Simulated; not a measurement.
# BSiF+ (quartet): correlated methods under varied settings

Aim: run BSiF+ (quartet) at one geometry under a spread of methods and options, and see what each costs and gives.

The runs use an electronic-structure code, Gaussian basis; the settings change from run to run.

32 further runs of the same task are left out: 2 for a known fault of the program, 12 that didn't finish, 18 set aside as unsound or not needed. Runs told in other sessions of the task aren't counted.

## Step 1: The geometry

The geometry is a PBE0/def2-TZVP stationary point (not a proven minimum) of the parent state, kept for this charge and spin.

3 atoms, charge 1, spin multiplicity 4.

Atoms are counted from 1 here; the program's logs count them from 0.

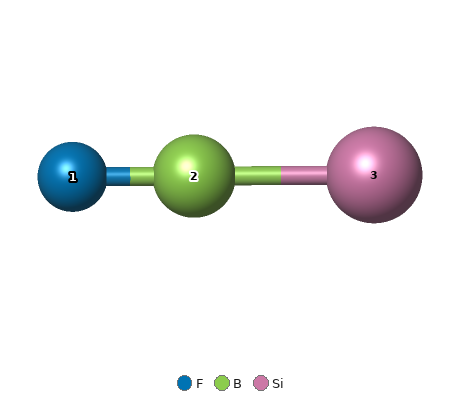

The structure; fluorine blue, boron green, silicon pink; atoms are numbered from 1 in the order of the file.

## Step 2: HF (ROHF)/STO-3G

in.yaml

```yaml
crystal:
  periodic: [false, false, false]
  atoms:
    - {symbol: F, position_ang: [0.000000, 0.000000, 1.485424]}
    - {symbol: B, position_ang: [0.000000, 0.000000, 0.205103]}
    - {symbol: Si, position_ang: [0.000000, 0.000000, -1.690526]}
basis:
  gaussian: {orbitals: STO-3G}
total_charge: 1
magnetization: {spin_polarized: false, initial_magnetization: 3}
hamiltonian: {xc: hf}
accuracy: high
output: {forces: true, orbitals: {seedname: orbitals}}
```

The run is started by

```console
> dft run in.yaml --threads 1 --pin off --events-out ev --progress --plain --max-ram 2393MiB
```

Output:

```text
Functional definition: HF
  name "HF"
  cite "Fock, Z. Phys. 61, 126 (1930) doi:10.1007/BF01340294"
  parent pbe
  exchange = exact_x
  correlation = 0
320 factors; integrals over basis functions are off by at most 3.2e-8 eV
mean field evaluation 1: about -11088.8133 eV, gradient 2.8e1 eV
mean field evaluation 2: about -11088.8614 eV, gradient 2.8e1 eV
mean field evaluation 4: about -11094.6568 eV, gradient 3.8e0 eV
mean field evaluation 8: about -11095.0947 eV, gradient 1.7e-1 eV
mean field evaluation 16: about -11028.3997 eV, gradient 1.1e2 eV
mean field -11095.08892163 eV, -407.7369973487 hartree, gradient 7.6e-9 eV, S^2 3.750000; 0 other end points of the search recorded, 0 dependent functions left out
the calculation of the forces begins
reference -11095.08892163 eV, -407.7369973487 hartree; 15, 12 occupied and 4, 7 virtual orbitals, 320 factors
Total energy: -11095.08892163 eV, -407.7369973487 hartree
Atom 0 at     0.000000     0.000000     1.485424 Å, force     0.000000    -0.000000    -3.127365 eV/Å
Atom 1 at     0.000000     0.000000     0.205103 Å, force    -0.000000     0.000000     0.760073 eV/Å
Atom 2 at     0.000000     0.000000    -1.690526 Å, force     0.000000    -0.000000     2.367292 eV/Å
Dipole moment:    -0.000000    -0.000000    -0.502790 e Å
```

It took 0.39 s on 1 thread of Arm Neoverse N1, shared host.

## Step 3: BCCD on ROHF/6-31G

in.yaml

```yaml
crystal:
  periodic: [false, false, false]
  atoms:
    - {symbol: F, position_ang: [0.000000, 0.000000, 1.485424]}
    - {symbol: B, position_ang: [0.000000, 0.000000, 0.205103]}
    - {symbol: Si, position_ang: [0.000000, 0.000000, -1.690526]}
basis:
  gaussian: {orbitals: 6-31G, point_charges: [{charge: 1.00, position_ang: [4.174, 0.418, -0.889]}]}
total_charge: 1
magnetization: {spin_polarized: false, initial_magnetization: 3}
correlation: {method: bccd, electrons: outside_noble_gas}
scf: {lower_state_search: off}
```

Same command.

Output:

```text
Functional definition: HF
  name "HF"
  cite "Fock, Z. Phys. 61, 126 (1930) doi:10.1007/BF01340294"
  parent pbe
  exchange = exact_x
  correlation = 0
these checks for a lower state are left out or cut short: stability, starts, cluster_reference, orbital_swaps, neighbouring_geometries, increment
341 factors; integrals over basis functions are off by at most 1.2e-4 eV
mean field evaluation 1: about -11217.4171 eV, gradient 5.2e1 eV
mean field evaluation 2: about -11217.5848 eV, gradient 5.2e1 eV
mean field evaluation 4: about -11224.4741 eV, gradient 4.4e0 eV
mean field evaluation 8: about -11224.7997 eV, gradient 1.1e0 eV
mean field evaluation 16: about -11224.8226 eV, gradient 1.8e-5 eV
mean field -11224.82262504 eV, -412.5046230120 hartree, gradient 6.1e-7 eV, S^2 3.750000; 0 other end points of the search recorded, 0 dependent functions left out
7 core orbitals not correlated: weight in the atoms' cores, before any rotation towards them, 1.000 or more for the frozen orbitals, at most 0.000 for the correlated occupied ones
reference -11224.82262504 eV, -412.5046230120 hartree; 8, 5 occupied and 16, 19 virtual orbitals, 341 factors
second order -5.10916298 eV of doubles, -0.00760493 eV of singles
cycle   1  -4.98934551 eV  change    1.3e-1 eV  update   1.0e-1
cycle   2  -5.26599831 eV  change   -2.8e-1 eV  update   4.9e-2
cycle   3  -5.35525554 eV  change   -8.9e-2 eV  update   2.8e-2
cycle   4  -5.35093610 eV  change    4.3e-3 eV  update   1.3e-2
cycle   5  -5.34821257 eV  change    2.7e-3 eV  update   6.1e-3
cycle   6  -5.35068603 eV  change   -2.5e-3 eV  update   1.9e-3
cycle   7  -5.35037691 eV  change    3.1e-4 eV  update   6.8e-4
cycle   8  -5.35034585 eV  change    3.1e-5 eV  update   2.5e-4
cycle   9  -5.35058020 eV  change   -2.3e-4 eV  update   8.5e-5
cycle  10  -5.35056269 eV  change    1.8e-5 eV  update   3.2e-5
cycle  11  -5.35054844 eV  change    1.4e-5 eV  update   1.6e-5
Total energy: -11230.17317348 eV, -412.7012520406 hartree
Checks for a lower state left out: stability, starts, cluster_reference, orbital_swaps, neighbouring_geometries, increment
```

Wall time 0.82 s (1 thread of Arm Neoverse N1, shared host).

From the report: correlation -5.3505 eV; largest double amplitude 0.07.

## Step 4: MP2 on ROHF/cc-pVDZ

in.yaml

```yaml
crystal:
  periodic: [false, false, false]
  atoms:
    - {symbol: F, position_ang: [0.000000, 0.000000, 1.485424]}
    - {symbol: B, position_ang: [0.000000, 0.000000, 0.205103]}
    - {symbol: Si, position_ang: [0.000000, 0.000000, -1.690526]}
basis:
  gaussian: {orbitals: cc-pVDZ, point_charges: [{charge: 1.00, position_ang: [4.065, -0.616, -0.743]}]}
total_charge: 1
magnetization: {spin_polarized: false, initial_magnetization: 3}
correlation: {method: mp2, electrons: outside_noble_gas}
scf: {lower_state_search: off}
```

Same command.

Output:

```text
Functional definition: HF
  name "HF"
  cite "Fock, Z. Phys. 61, 126 (1930) doi:10.1007/BF01340294"
  parent pbe
  exchange = exact_x
  correlation = 0
these checks for a lower state are left out or cut short: stability, starts, cluster_reference, orbital_swaps, neighbouring_geometries, increment
445 factors; integrals over basis functions are off by at most 1.1e-3 eV
mean field evaluation 1: about -11219.1221 eV, gradient 5.3e1 eV
mean field evaluation 2: about -11219.2570 eV, gradient 5.3e1 eV
mean field evaluation 4: about -11226.6465 eV, gradient 4.4e0 eV
mean field evaluation 8: about -11226.9289 eV, gradient 1.2e0 eV
mean field evaluation 16: about -11226.9785 eV, gradient 6.1e-5 eV
mean field -11226.97851593 eV, -412.5838505410 hartree, gradient 1.7e-6 eV, S^2 3.750000; 0 other end points of the search recorded, 0 dependent functions left out
7 core orbitals not correlated: weight in the atoms' cores, before any rotation towards them, 1.000 or more for the frozen orbitals, at most 0.000 for the correlated occupied ones
reference -11226.97851593 eV, -412.5838505410 hartree; 8, 5 occupied and 31, 34 virtual orbitals, 445 factors
second order -7.84762887 eV of doubles, -0.01443890 eV of singles
Total energy: -11234.84058369 eV, -412.8727762022 hartree
Checks for a lower state left out: stability, starts, cluster_reference, orbital_swaps, neighbouring_geometries, increment
```

Wall time 0.54 s (1 thread of Arm Neoverse N1, shared host).

## Step 5: NEVPT2(9,6)/6-31G

in.yaml

```yaml
crystal:
  periodic: [false, false, false]
  atoms:
    - {symbol: F, position_ang: [0.000000, 0.000000, 1.485424]}
    - {symbol: B, position_ang: [0.000000, 0.000000, 0.205103]}
    - {symbol: Si, position_ang: [0.000000, 0.000000, -1.690526]}
basis:
  gaussian: {orbitals: 6-31G}
total_charge: 1
magnetization: {spin_polarized: false, initial_magnetization: 3}
correlation: {method: sc_nevpt2, electrons: outside_noble_gas, active_space: {window: {electrons: 9, orbitals: 6}, states: [{multiplicity: 4, weights: [1, 0.5]}]}}
scf: {lower_state_search: light}
output: {forces: true}
```

Same command.

Output:

```text
Functional definition: HF
  name "HF"
  cite "Fock, Z. Phys. 61, 126 (1930) doi:10.1007/BF01340294"
  parent pbe
  exchange = exact_x
  correlation = 0
593 factors; integrals over basis functions are off by at most 1.1e-7 eV
mean field evaluation 1: about -11220.6518 eV, gradient 5.2e1 eV
mean field evaluation 2: about -11220.8264 eV, gradient 5.2e1 eV
mean field evaluation 4: about -11227.7653 eV, gradient 4.2e0 eV
mean field evaluation 8: about -11228.0864 eV, gradient 1.1e0 eV
mean field evaluation 16: about -11228.1098 eV, gradient 2.2e-5 eV
mean field evaluation 32: about -11228.1087 eV, gradient 1.6e-1 eV
mean field -11228.10978402 eV, -412.6254238766 hartree, gradient 9.3e-7 eV, S^2 3.750000; 2 other end points of the search recorded, 0 dependent functions left out
reference -11228.10978402 eV, -412.6254238766 hartree; 15, 12 occupied and 16, 19 virtual orbitals, 593 factors
state -11227.88680850 eV, -412.6172296775 hartree
state -11219.67761582 eV, -412.3155474106 hartree
state -11227.88680850 eV, -412.6172296775 hartree; corrected -11232.90791708 eV, -412.8017520142 hartree
state -11219.67761582 eV, -412.3155474106 hartree; corrected -11225.51491115 eV, -412.5300640576 hartree
the calculation of the forces begins
Total energy: -11230.44358177 eV, -412.7111893620 hartree
Atom 0 at     0.000000     0.000000     1.485424 Å, force     0.000000    -0.000000     1.610125 eV/Å
Atom 1 at     0.000000     0.000000     0.205103 Å, force    -0.000000     0.000000     0.412418 eV/Å
Atom 2 at     0.000000     0.000000    -1.690526 Å, force     0.000000     0.000000    -2.022543 eV/Å
Dipole moment:     0.000000    -0.000000    -0.606245 e Å
```

Wall time 2.3 s (1 thread of Arm Neoverse N1, shared host).

From the report: 8 determinants; active occupations (of the averaged states) 2.00, 2.00, 1.67, 1.33, 1.00, 1.00.

## Step 6: CCSD/cc-pVDZ

in.yaml

```yaml
crystal:
  periodic: [false, false, false]
  atoms:
    - {symbol: F, position_ang: [0.000000, 0.000000, 1.485424]}
    - {symbol: B, position_ang: [0.000000, 0.000000, 0.205103]}
    - {symbol: Si, position_ang: [0.000000, 0.000000, -1.690526]}
basis:
  gaussian: {orbitals: cc-pVDZ}
total_charge: 1
magnetization: {spin_polarized: true, initial_magnetization: 3}
hamiltonian: {xc: {name: r2SCAN}}
correlation: {method: ccsd, electrons: outside_noble_gas}
output: {forces: true}
```

Launched as before.

Output:

```text
Functional definition: r2SCAN
  name "r2SCAN"
  cite "Furness, Kaplan, Ning, Perdew & Sun, J. Phys. Chem. Lett. 11, 8208 (2020) doi:10.1021/acs.jpclett.0c02405"
  cite "Furness, Kaplan, Ning, Perdew & Sun, J. Phys. Chem. Lett. 11, 9248 (2020) doi:10.1021/acs.jpclett.0c03077"
  parent r2scan
  parameter k0 = 0.174
  parameter k1 = 0.065
  parameter a1 = 4.9479
  exchange = r2scan_x(k0 = k0, k1 = k1, a1 = a1)
  correlation = r2scan_c
445 factors; integrals over basis functions are off by at most 1.1e-3 eV
mean field evaluation 1: about -11240.6628 eV, gradient 5.8e1 eV
mean field evaluation 2: about -11240.6537 eV, gradient 5.8e1 eV
mean field evaluation 4: about -11253.6556 eV, gradient 2.1e1 eV
mean field evaluation 8: about -11257.1009 eV, gradient 2.0e-1 eV
mean field evaluation 16: about -11257.0987 eV, gradient 1.1e-4 eV
mean field evaluation 32: about -11123.7691 eV, gradient 8.0e1 eV
mean field -11257.09873303 eV, -413.6907481032 hartree, gradient 5.7e-6 eV, S^2 3.753286; 0 other end points of the search recorded, 0 dependent functions left out
7 core orbitals not correlated: weight in the atoms' cores, before any rotation towards them, 1.000 or more for the frozen orbitals, at most 0.000 for the correlated occupied ones
reference -11229.71474245 eV, -412.6844050110 hartree; 8, 5 occupied and 31, 34 virtual orbitals, 445 factors
second order -8.48275950 eV of doubles, -0.35013418 eV of singles
cycle   1  -8.40954861 eV  change    4.1e-1 eV  update   1.1e-1
cycle   2  -8.72387775 eV  change   -3.1e-1 eV  update   4.9e-2
cycle   3  -8.79356372 eV  change   -7.0e-2 eV  update   1.2e-2
cycle   4  -8.79825931 eV  change   -4.7e-3 eV  update   4.3e-3
cycle   5  -8.79790085 eV  change    3.6e-4 eV  update   2.2e-3
cycle   6  -8.79802717 eV  change   -1.3e-4 eV  update   1.0e-3
cycle   7  -8.79785861 eV  change    1.7e-4 eV  update   4.8e-4
cycle   8  -8.79781365 eV  change    4.5e-5 eV  update   2.0e-4
cycle   9  -8.79788234 eV  change   -6.9e-5 eV  update   8.3e-5
cycle  10  -8.79787147 eV  change    1.1e-5 eV  update   2.6e-5
cycle  11  -8.79786744 eV  change    4.0e-6 eV  update   9.4e-6
cycle  12  -8.79787049 eV  change   -3.1e-6 eV  update   3.2e-6
cycle  13  -8.79787092 eV  change   -4.3e-7 eV  update   1.3e-6
the calculation of the forces begins
Total energy: -11238.51261337 eV, -413.0077208038 hartree
Atom 0 at     0.000000     0.000000     1.485424 Å, force     0.000000    -0.000000    -1.239502 eV/Å
Atom 1 at     0.000000     0.000000     0.205103 Å, force     0.000000    -0.000000     0.897370 eV/Å
Atom 2 at     0.000000     0.000000    -1.690526 Å, force    -0.000000    -0.000000     0.342132 eV/Å
Dipole moment:     0.000000     0.000000    -0.673932 e Å
```

Run time: 14 s. Hardware: 1 thread of Arm Neoverse N1, shared host.

From the report: ⟨S²⟩ of the determinant 3.753 (pure quartet: 3.75); correlation -8.7979 eV; T1 0.016; largest double amplitude 0.07. The orbitals are Kohn-Sham ones, so correlation energy and T1 don't compare with those on Hartree-Fock orbitals.

## Step 7: CCSD/def2-SVP

in.yaml

```yaml
crystal:
  periodic: [false, false, false]
  atoms:
    - {symbol: F, position_ang: [0.000000, 0.000000, 1.485424]}
    - {symbol: B, position_ang: [0.000000, 0.000000, 0.205103]}
    - {symbol: Si, position_ang: [0.000000, 0.000000, -1.690526]}
basis:
  gaussian: {orbitals: def2-SVP}
total_charge: 1
magnetization: {spin_polarized: true, initial_magnetization: 3}
hamiltonian: {xc: {name: PBE0}}
correlation: {method: ccsd, electrons: outside_noble_gas, diis_vectors: 1}
accuracy: high
scf: {lower_state_search: full}
```

Launched as before.

Output:

```text
Functional definition: PBE0
  name "PBE0"
  cite "Adamo & Barone, J. Chem. Phys. 110, 6158 (1999) doi:10.1063/1.478522"
  cite "Perdew, Burke & Ernzerhof, Phys. Rev. Lett. 77, 3865 (1996) doi:10.1103/PhysRevLett.77.3865"
  parent pbe
  parameter a = 0.25
  parameter kappa = 0.804
  parameter beta = 0.06672455060314922
  exchange = (1 - a)*pbe_x(kappa = kappa, mu = beta*pi^2/3) + a*exact_x
  correlation = pbe_c(beta = beta)
819 factors; integrals over basis functions are off by at most 3.5e-9 eV
mean field evaluation 1: about -11232.2112 eV, gradient 5.5e1 eV
mean field evaluation 2: about -11232.3629 eV, gradient 5.4e1 eV
mean field evaluation 4: about -11245.7707 eV, gradient 1.4e1 eV
mean field evaluation 8: about -11247.0772 eV, gradient 1.8e-1 eV
mean field evaluation 16: about -11247.0981 eV, gradient 2.0e-4 eV
mean field evaluation 32: about -11114.5867 eV, gradient 8.1e1 eV
mean field evaluation 64: about -11247.0981 eV, gradient 6.2e-3 eV
mean field evaluation 96: about -11247.0981 eV, gradient 6.2e-5 eV
mean field evaluation 128: about -11247.0981 eV, gradient 5.8e-8 eV
mean field -11247.09808306 eV, -413.3232309954 hartree, gradient 2.5e-8 eV, S^2 3.751786; 4 other end points of the search recorded, 0 dependent functions left out
7 core orbitals not correlated: weight in the atoms' cores, before any rotation towards them, 1.000 or more for the frozen orbitals, at most 0.000 for the correlated occupied ones
reference -11224.32440778 eV, -412.4863138654 hartree; 8, 5 occupied and 31, 34 virtual orbitals, 819 factors
second order -8.38299800 eV of doubles, -0.30857699 eV of singles
cycle   1  -8.32632655 eV  change    3.5e-1 eV  update   1.1e-1
cycle   2  -8.62047309 eV  change   -2.9e-1 eV  update   4.5e-2
cycle   3  -8.65775681 eV  change   -3.7e-2 eV  update   1.2e-2
cycle   4  -8.68197487 eV  change   -2.4e-2 eV  update   4.9e-3
cycle   5  -8.68165153 eV  change    3.2e-4 eV  update   2.5e-3
cycle   6  -8.68418191 eV  change   -2.5e-3 eV  update   1.1e-3
cycle   7  -8.68364247 eV  change    5.4e-4 eV  update   7.2e-4
cycle   8  -8.68424624 eV  change   -6.0e-4 eV  update   4.3e-4
cycle   9  -8.68384874 eV  change    4.0e-4 eV  update   2.5e-4
cycle  10  -8.68418240 eV  change   -3.3e-4 eV  update   1.2e-4
cycle  11  -8.68409962 eV  change    8.3e-5 eV  update   7.9e-5
cycle  12  -8.68414269 eV  change   -4.3e-5 eV  update   5.1e-5
cycle  13  -8.68408982 eV  change    5.3e-5 eV  update   3.2e-5
cycle  14  -8.68413272 eV  change   -4.3e-5 eV  update   1.6e-5
cycle  15  -8.68411852 eV  change    1.4e-5 eV  update   1.0e-5
cycle  16  -8.68412322 eV  change   -4.7e-6 eV  update   6.7e-6
cycle  17  -8.68411650 eV  change    6.7e-6 eV  update   4.5e-6
cycle  18  -8.68412263 eV  change   -6.1e-6 eV  update   2.3e-6
cycle  19  -8.68412014 eV  change    2.5e-6 eV  update   1.4e-6
cycle  20  -8.68412083 eV  change   -6.9e-7 eV  update   9.3e-7
cycle  21  -8.68412004 eV  change    7.9e-7 eV  update   6.7e-7
cycle  22  -8.68412103 eV  change   -9.9e-7 eV  update   3.5e-7
cycle  23  -8.68412050 eV  change    5.3e-7 eV  update   2.1e-7
cycle  24  -8.68412062 eV  change   -1.2e-7 eV  update   1.4e-7
cycle  25  -8.68412066 eV  change   -4.1e-8 eV  update   1.1e-7
cycle  26  -8.68412067 eV  change   -1.2e-8 eV  update   6.6e-8
cycle  27  -8.68412063 eV  change    4.4e-8 eV  update   3.9e-8
cycle  28  -8.68412006 eV  change    5.7e-7 eV  update   8.7e-8
cycle  29  -8.68412007 eV  change   -7.5e-9 eV  update   3.0e-8
cycle  30  -8.68412004 eV  change    3.0e-8 eV  update   1.3e-8
cycle  31  -8.68412005 eV  change   -1.1e-8 eV  update   7.4e-9
cycle  32  -8.68412004 eV  change    6.6e-9 eV  update   4.5e-9
cycle  33  -8.68412005 eV  change   -3.8e-9 eV  update   3.2e-9
cycle  34  -8.68412004 eV  change    2.4e-9 eV  update   2.1e-9
cycle  35  -8.68412005 eV  change   -1.9e-9 eV  update   1.4e-9
cycle  36  -8.68412004 eV  change    1.3e-9 eV  update  8.9e-10
Total energy: -11233.00852782 eV, -412.8054493907 hartree
```

Run time: 19 s. Hardware: 1 thread of Arm Neoverse N1, shared host.

From the report: ⟨S²⟩ of the determinant 3.752 (pure quartet: 3.75); correlation -8.6841 eV; T1 0.015; largest double amplitude 0.07. The orbitals are Kohn-Sham ones, so correlation energy and T1 don't compare with those on Hartree-Fock orbitals.

## Step 8: CCSD(T) on UHF/cc-pVDZ

in.yaml

```yaml
crystal:
  periodic: [false, false, false]
  atoms:
    - {symbol: F, position_ang: [0.000000, 0.000000, 1.485424]}
    - {symbol: B, position_ang: [0.000000, 0.000000, 0.205103]}
    - {symbol: Si, position_ang: [0.000000, 0.000000, -1.690526]}
basis:
  gaussian: {orbitals: cc-pVDZ}
total_charge: 1
magnetization: {spin_polarized: true, initial_magnetization: 3}
correlation: {method: ccsd_t, electrons: outside_noble_gas, diis_vectors: 12}
output: {forces: true}
```

Same command.

Output:

```text
Functional definition: HF
  name "HF"
  cite "Fock, Z. Phys. 61, 126 (1930) doi:10.1007/BF01340294"
  parent pbe
  exchange = exact_x
  correlation = 0
445 factors; integrals over basis functions are off by at most 1.1e-3 eV
mean field evaluation 1: about -11222.5066 eV, gradient 3.9e1 eV
mean field evaluation 2: about -11222.6542 eV, gradient 3.8e1 eV
mean field evaluation 4: about -11229.9289 eV, gradient 3.8e0 eV
mean field evaluation 8: about -11230.2518 eV, gradient 7.5e-1 eV
mean field evaluation 16: about -11230.2807 eV, gradient 4.4e-6 eV
mean field evaluation 32: about -11223.5614 eV, gradient 9.4e-1 eV
mean field evaluation 64: about -11225.3975 eV, gradient 2.9e0 eV
mean field evaluation 96: about -11225.3005 eV, gradient 4.7e-4 eV
mean field evaluation 128: about -11223.5880 eV, gradient 1.5e-3 eV
mean field evaluation 160: about -11220.6237 eV, gradient 1.6e0 eV
mean field evaluation 192: about -11220.3127 eV, gradient 3.5e-2 eV
mean field evaluation 224: about -11220.9287 eV, gradient 1.2e-1 eV
mean field evaluation 256: about -11220.9285 eV, gradient 6.4e-3 eV
mean field -11230.28065034 eV, -412.7052017425 hartree, gradient 4.4e-6 eV, S^2 3.752114; 2 other end points of the search recorded, 0 dependent functions left out
7 core orbitals not correlated: weight in the atoms' cores, before any rotation towards them, 1.000 or more for the frozen orbitals, at most 0.000 for the correlated occupied ones
reference -11230.28065034 eV, -412.7052017425 hartree; 8, 5 occupied and 31, 34 virtual orbitals, 445 factors
second order -7.81119656 eV of doubles, -0.00000000 eV of singles
cycle   1  -7.93580932 eV  change   -1.2e-1 eV  update   9.7e-2
cycle   2  -8.20841427 eV  change   -2.7e-1 eV  update   3.9e-2
cycle   3  -8.32194698 eV  change   -1.1e-1 eV  update   2.7e-2
cycle   4  -8.33038220 eV  change   -8.4e-3 eV  update   1.2e-2
cycle   5  -8.33382914 eV  change   -3.4e-3 eV  update   5.3e-3
cycle   6  -8.33673012 eV  change   -2.9e-3 eV  update   2.1e-3
cycle   7  -8.33689513 eV  change   -1.7e-4 eV  update   7.3e-4
cycle   8  -8.33682822 eV  change    6.7e-5 eV  update   2.5e-4
cycle   9  -8.33695764 eV  change   -1.3e-4 eV  update   7.9e-5
cycle  10  -8.33696378 eV  change   -6.1e-6 eV  update   2.9e-5
cycle  11  -8.33694466 eV  change    1.9e-5 eV  update   1.1e-5
cycle  12  -8.33694383 eV  change    8.3e-7 eV  update   3.9e-6
cycle  13  -8.33694532 eV  change   -1.5e-6 eV  update   1.5e-6
cycle  14  -8.33694496 eV  change    3.6e-7 eV  update   4.5e-7
perturbative correction -0.25852469 eV, -0.0095006072 hartree
the calculation of the forces begins
Total energy: -11238.87611999 eV, -413.0210794259 hartree
Atom 0 at     0.000000     0.000000     1.485424 Å, force    -0.000000     0.000000    -0.919442 eV/Å
Atom 1 at     0.000000     0.000000     0.205103 Å, force    -0.000000     0.000000     0.692776 eV/Å
Atom 2 at     0.000000     0.000000    -1.690526 Å, force     0.000000    -0.000000     0.226666 eV/Å
Dipole moment:     0.000000    -0.000000    -0.654299 e Å
```

Run time: 9 s. Hardware: 1 thread of Arm Neoverse N1, shared host.

From the report: ⟨S²⟩ of the determinant 3.752 (pure quartet: 3.75); correlation -8.5955 eV; T1 0.031; largest double amplitude 0.08.

(Continued in part 2 of 2.)
